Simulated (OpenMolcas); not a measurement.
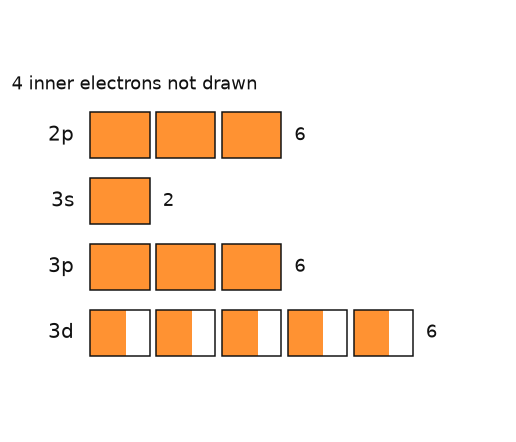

*The outer shells of the leading configuration of the lowest level: a box for each of the 2l + 1 orbitals, shaded by the share of the shell that is filled, with the electron count at the right.*

**Multiconfigurational calculation for Co³⁺ (part 1 of 2)**

System: Co³⁺, among 6 point charges of −1.5 e at 1.96 Å, octahedron (Oh), whose field is part of the energies.
Method: state-averaged CASSCF, active space 6 electrons in the shell 3d, basis ANO-RCC-VDZP, DKH2 scalar Hamiltonian, spin-orbit coupling by RASSI with atomic mean-field integrals (OpenMolcas).

The input:
```
&GATEWAY
Coord
1

Co 0.0 0.0 0.0
Basis=ANO-RCC-VDZP
Group=XYZ
NoMove
AngMom=0.0 0.0 0.0
AMFI
XField
3 Angstrom 0
1.960000 0.000000 0.000000 -1.500000
0.000000 1.960000 0.000000 -1.500000
0.000000 0.000000 1.960000 -1.500000
&SEWARD
&RASSCF
FileOrb=start.orb
Symmetry=1
Spin=5
nActEl=6 0 0
Inactive=3 6
Ras2=5 0
CIRoot=5 5 1
SDav=5
CIMx=300
Iter=120 100
PrWF=0.3
OrbListing=Nothing
MaxOrb=0
>>> COPY $Project.JobIph JOB001
&RASSCF
FileOrb=start.orb
Symmetry=1
Spin=3
nActEl=6 0 0
Inactive=3 6
Ras2=5 0
CIRoot=45 45 1
SDav=45
CIMx=300
Iter=120 100
PrWF=0.3
OrbListing=Nothing
MaxOrb=0
>>> COPY $Project.JobIph JOB002
&RASSCF
FileOrb=start.orb
Symmetry=1
Spin=1
nActEl=6 0 0
Inactive=3 6
Ras2=5 0
CIRoot=50 50 1
SDav=50
CIMx=300
Iter=120 100
PrWF=0.3
OrbListing=Nothing
MaxOrb=0
>>> COPY $Project.JobIph JOB003
&RASSI
NrOfJobIphs=3 5 45 50
1 2 3 4 5
1 2 3 4 5 6 7 8 9 10 11 12 13 14 15 16 17 18 19 20 21 22 23 24 25 26 27
28 29 30 31 32 33 34 35 36 37 38 39 40 41 42 43 44 45
1 2 3 4 5 6 7 8 9 10 11 12 13 14 15 16 17 18 19 20 21 22 23 24 25 26 27
28 29 30 31 32 33 34 35 36 37 38 39 40 41 42 43 44 45 46 47 48 49 50
IphNames
JOB001
JOB002
JOB003
EJob
SpinOrbit
DIPRint=1.0
SOCoupling=1000.0
Subsets=2
Property=9
'ANGMOM' 1 'ANGMOM' 2 'ANGMOM' 3 'MLTPL  1' 1 'MLTPL  1' 2 'MLTPL  1' 3
'AMFI' 1 'AMFI' 2 'AMFI' 3
SOProperty=3
'ANGMOM' 1 'ANGMOM' 2 'ANGMOM' 3
```

The file start.orb holds starting orbitals from an earlier step. A driver script formed the levels outside the program, from RASSI's spin-orbit matrix and the active-space energies, averaged over the components of each term or state.

The program's output (extracts):
```
--- SEWARD ---
Basis set label: CO.ANO-RCC...5S4P2D1F.

      Electronic valence basis set:
      ------------------
      Associated Effective Charge  27.000000 au
      Associated Actual Charge     27.000000 au
      Nuclear Model: Point charge

      Shell  nPrim  nBasis  Cartesian Spherical Contaminant
         s      21       5        X
         p      15       4        X
         d      10       2                 X
         f       6       1                 X
                  Relativistic Douglas-Kroll-Hess integrals:
                    - DKH order of Hamiltonian: 2
                    - DKH order of Properties : 0
                  Atomic mean-field integrals
--- RASSCF ---
Wave function specifications:
      -----------------------------

      Number of closed shell electrons          18
      Number of electrons in active shells       6
      Max number of holes in RAS1 space          0
      Max nr of electrons in RAS3 space          0
      Number of inactive orbitals                9
      Number of active orbitals                  5
      Number of secondary orbitals              20
      Spin quantum number                      2.0
      State symmetry                             1
Orbital specifications:
      -----------------------

      Symmetry species                           1   2
                                                ag  au
      Frozen orbitals                            0   0
      Inactive orbitals                          3   6
      Active orbitals                            5   0
      RAS1 orbitals                              0   0
      RAS2 orbitals                              5   0
      RAS3 orbitals                              0   0
      Secondary orbitals                         7  13
      Deleted orbitals                           0   0
      Number of basis functions                 15  19
      Number of CSFs                             5
      Number of root(s) required                 5
      Iter CI   SX   CI       RASSCF       Energy    max ROT     max BLB   max BLB  Level Ln srch  Step   QN
          iter iter root      energy       change     param      element    value   shift minimum  type update
 Nr of preliminary CI iterations:   1
      Total energies have been shifted. Add                -1000.00 au
        1   1    6    0  -396.80381051    0.00E+00  -1.75E-01*   6  13 1  5.00E-01*  0.00   0.00    SX    NO
        2   1    5    0  -397.07910030   -2.75E-01*  6.02E-02    6  12 2  3.53E-01*  0.46   0.00    SX    NO
        3   1    5    0  -397.12717952   -4.81E-02*  2.97E-02    6  12 2 -1.09E-01*  0.24   0.00    SX    NO
        4   1    5    0  -397.13384061   -6.66E-03*  1.53E-02    6  12 2  6.37E-02*  0.34   0.00    SX    NO
        5   1    5    0  -397.13583809   -2.00E-03* -4.99E-03    6  12 2 -3.10E-02*  0.29   0.67    QN   YES
        6   1    4    0  -397.13648678   -6.49E-04* -8.44E-05    6  12 2 -2.99E-04*  0.30   1.01    QN   YES
        7   1    3    0  -397.13648685   -7.17E-08* -1.50E-05    8  15 1  3.15E-05   0.30   1.08    QN   YES
        8   1    3    0  -397.13648685   -1.72E-09   2.64E-06    7  14 1 -5.93E-06   0.30   1.18    QN   YES
      Convergence after  8 iterations
        9   1    3    0  -397.13648685   -6.55E-11   2.64E-06    5  11 2  5.31E-07   0.30   1.18    QN   YES
      Natural orbitals and occupation numbers for root  1
      sym 1:   1.000000   1.000000   1.000000   2.000000   1.000000
      Natural orbitals and occupation numbers for root  2
      sym 1:   1.000000   2.000000   1.000000   1.000000   1.000000
      Natural orbitals and occupation numbers for root  3
      sym 1:   2.000000   1.000000   1.000000   1.000000   1.000000
::    RASSCF root number  1 Total energy:  -1397.14221462
::    RASSCF root number  2 Total energy:  -1397.14221462
::    RASSCF root number  3 Total energy:  -1397.14221462
::    RASSCF root number  4 Total energy:  -1397.12789519
::    RASSCF root number  5 Total energy:  -1397.12789519
--- RASSCF ---
Wave function specifications:
      -----------------------------

      Number of closed shell electrons          18
      Number of electrons in active shells       6
      Max number of holes in RAS1 space          0
      Max nr of electrons in RAS3 space          0
      Number of inactive orbitals                9
      Number of active orbitals                  5
      Number of secondary orbitals              20
      Spin quantum number                      1.0
      State symmetry                             1
Orbital specifications:
      -----------------------

      Symmetry species                           1   2
                                                ag  au
      Frozen orbitals                            0   0
      Inactive orbitals                          3   6
      Active orbitals                            5   0
      RAS1 orbitals                              0   0
      RAS2 orbitals                              5   0
      RAS3 orbitals                              0   0
      Secondary orbitals                         7  13
      Deleted orbitals                           0   0
      Number of basis functions                 15  19
      Number of CSFs                            45
      Number of root(s) required                45
      Iter CI   SX   CI       RASSCF       Energy    max ROT     max BLB   max BLB  Level Ln srch  Step   QN
          iter iter root      energy       change     param      element    value   shift minimum  type update
 Nr of preliminary CI iterations:   1
      Total energies have been shifted. Add                -1000.00 au
        1   1    3    0  -396.95731534    0.00E+00   8.72E-03    8  15 1 -2.17E-02*  0.30   0.00    SX    NO
        2   1    5    0  -396.95799105   -6.76E-04* -2.53E-03    4  10 2 -1.82E-02*  0.28   0.00    SX    NO
        3   1    4    0  -396.95809065   -9.96E-05* -1.74E-03    4  10 2  5.88E-03*  0.29   0.00    SX    NO
        4   1    4    0  -396.95811500   -2.44E-05* -8.38E-04    4  10 2 -3.86E-03*  0.28   0.00    SX    NO
        5   1    4    0  -396.95812154   -6.54E-06* -3.00E-04    4  10 2  1.88E-03*  0.29   0.65    QN   YES
        6   1    3    0  -396.95812406   -2.52E-06*  3.04E-06    4  10 2 -1.73E-05   0.29   1.00    QN   YES
        7   1    3    0  -396.95812406   -4.07E-10   6.80E-07    4  10 2 -4.77E-06   0.29   1.26    QN   YES
      Convergence after  7 iterations
        8   1    3    0  -396.95812406   -2.02E-11   6.80E-07    8  15 1  6.82E-08   0.29   1.26    QN   YES
      Natural orbitals and occupation numbers for root  1
      sym 1:   0.851180   1.722235   1.321255   1.582692   0.522638
      Natural orbitals and occupation numbers for root  2
      sym 1:   0.505899   1.595083   0.868849   1.307013   1.723156
      Natural orbitals and occupation numbers for root  3
      sym 1:   0.358660   1.702184   1.200461   1.715337   1.023359
::    RASSCF root number  1 Total energy:  -1397.03006172
::    RASSCF root number  2 Total energy:  -1397.03006172
::    RASSCF root number  3 Total energy:  -1397.03006172
::    RASSCF root number  4 Total energy:  -1397.02552018
::    RASSCF root number  5 Total energy:  -1397.02552018
::    RASSCF root number  6 Total energy:  -1397.02552018
::    RASSCF root number  7 Total energy:  -1397.01970434
::    RASSCF root number  8 Total energy:  -1397.01970434
::    RASSCF root number  9 Total energy:  -1397.01970434
::    RASSCF root number 10 Total energy:  -1397.01619119
::    RASSCF root number 11 Total energy:  -1397.01619119
::    RASSCF root number 12 Total energy:  -1397.00866323
::    RASSCF root number 13 Total energy:  -1397.00866323
::    RASSCF root number 14 Total energy:  -1397.00866323
::    RASSCF root number 15 Total energy:  -1397.00300812
::    RASSCF root number 16 Total energy:  -1397.00300812
::    RASSCF root number 17 Total energy:  -1397.00300812
::    RASSCF root number 18 Total energy:  -1396.99877281
::    RASSCF root number 19 Total energy:  -1396.99864672
::    RASSCF root number 20 Total energy:  -1396.99864672
::    RASSCF root number 21 Total energy:  -1396.99864672
::    RASSCF root number 22 Total energy:  -1396.99447514
::    RASSCF root number 23 Total energy:  -1396.99447514
::    RASSCF root number 24 Total energy:  -1396.99447514
::    RASSCF root number 25 Total energy:  -1396.98830201
::    RASSCF root number 26 Total energy:  -1396.98830201
::    RASSCF root number 27 Total energy:  -1396.98239049
::    RASSCF root number 28 Total energy:  -1396.98183633
::    RASSCF root number 29 Total energy:  -1396.98183633
::    RASSCF root number 30 Total energy:  -1396.98183633
--- RASSCF ---
Wave function specifications:
      -----------------------------

      Number of closed shell electrons          18
      Number of electrons in active shells       6
      Max number of holes in RAS1 space          0
      Max nr of electrons in RAS3 space          0
      Number of inactive orbitals                9
      Number of active orbitals                  5
      Number of secondary orbitals              20
      Spin quantum number                      0.0
      State symmetry                             1
Orbital specifications:
      -----------------------

      Symmetry species                           1   2
                                                ag  au
      Frozen orbitals                            0   0
      Inactive orbitals                          3   6
      Active orbitals                            5   0
      RAS1 orbitals                              0   0
      RAS2 orbitals                              5   0
      RAS3 orbitals                              0   0
      Secondary orbitals                         7  13
      Deleted orbitals                           0   0
      Number of basis functions                 15  19
      Number of CSFs                            50
      Number of root(s) required                50
      Iter CI   SX   CI       RASSCF       Energy    max ROT     max BLB   max BLB  Level Ln srch  Step   QN
          iter iter root      energy       change     param      element    value   shift minimum  type update
 Nr of preliminary CI iterations:   1
      Total energies have been shifted. Add                -1000.00 au
        1   1    3    0  -396.86934640    0.00E+00  -3.95E-03    4  13 1 -9.79E-03*  0.28   0.00    SX    NO
        2   1    5    0  -396.86951307   -1.67E-04*  1.19E-03    4  10 2 -9.18E-03*  0.27   0.00    SX    NO
        3   1    4    0  -396.86953871   -2.56E-05*  8.19E-04    4  10 2  3.08E-03*  0.28   0.00    SX    NO
        4   1    4    0  -396.86954520   -6.48E-06* -4.02E-04    4  10 2 -2.02E-03*  0.28   0.00    SX    NO
        5   1    4    0  -396.86954701   -1.81E-06* -1.45E-04    4  10 2  1.01E-03*  0.28   0.65    QN   YES
        6   1    3    0  -396.86954773   -7.26E-07* -1.31E-06    4  10 2 -8.94E-06   0.28   1.00    QN   YES
        7   1    2    0  -396.86954773   -8.84E-11  -2.97E-07    4  10 2 -2.22E-06   0.28   1.24    QN   YES
      Convergence after  7 iterations
        8   1    2    0  -396.86954773   -4.09E-12  -2.97E-07    4  10 2  5.95E-08   0.28   1.24    QN   YES
      Natural orbitals and occupation numbers for root  1
      sym 1:   0.201594   1.865604   1.865604   1.865604   0.201594
      Natural orbitals and occupation numbers for root  2
      sym 1:   0.300940   1.907552   1.127559   1.780483   0.883466
      Natural orbitals and occupation numbers for root  3
      sym 1:   0.351900   1.910620   1.721628   1.183400   0.832452
::    RASSCF root number  1 Total energy:  -1396.98161768
::    RASSCF root number  2 Total energy:  -1396.97463291
::    RASSCF root number  3 Total energy:  -1396.97463291
::    RASSCF root number  4 Total energy:  -1396.97463291
::    RASSCF root number  5 Total energy:  -1396.96780527
::    RASSCF root number  6 Total energy:  -1396.96780527
::    RASSCF root number  7 Total energy:  -1396.96780527
::    RASSCF root number  8 Total energy:  -1396.96005473
::    RASSCF root number  9 Total energy:  -1396.96005473
::    RASSCF root number 10 Total energy:  -1396.95766359
::    RASSCF root number 11 Total energy:  -1396.95682855
::    RASSCF root number 12 Total energy:  -1396.95654630
::    RASSCF root number 13 Total energy:  -1396.95654630
::    RASSCF root number 14 Total energy:  -1396.95654630
::    RASSCF root number 15 Total energy:  -1396.95345780
::    RASSCF root number 16 Total energy:  -1396.95345780
::    RASSCF root number 17 Total energy:  -1396.95345780
::    RASSCF root number 18 Total energy:  -1396.94883254
::    RASSCF root number 19 Total energy:  -1396.94883254
::    RASSCF root number 20 Total energy:  -1396.94235439
::    RASSCF root number 21 Total energy:  -1396.94235439
::    RASSCF root number 22 Total energy:  -1396.94235439
::    RASSCF root number 23 Total energy:  -1396.91941273
::    RASSCF root number 24 Total energy:  -1396.91229132
::    RASSCF root number 25 Total energy:  -1396.91229132
::    RASSCF root number 26 Total energy:  -1396.91229132
::    RASSCF root number 27 Total energy:  -1396.89955045
::    RASSCF root number 28 Total energy:  -1396.89955045
::    RASSCF root number 29 Total energy:  -1396.87308633
::    RASSCF root number 30 Total energy:  -1396.87056901
```

(Continued in part 2.) Outcome of the run: converged.

The OpenMolcas run behind this took 14 s (wall time) on one thread (processor not recorded).
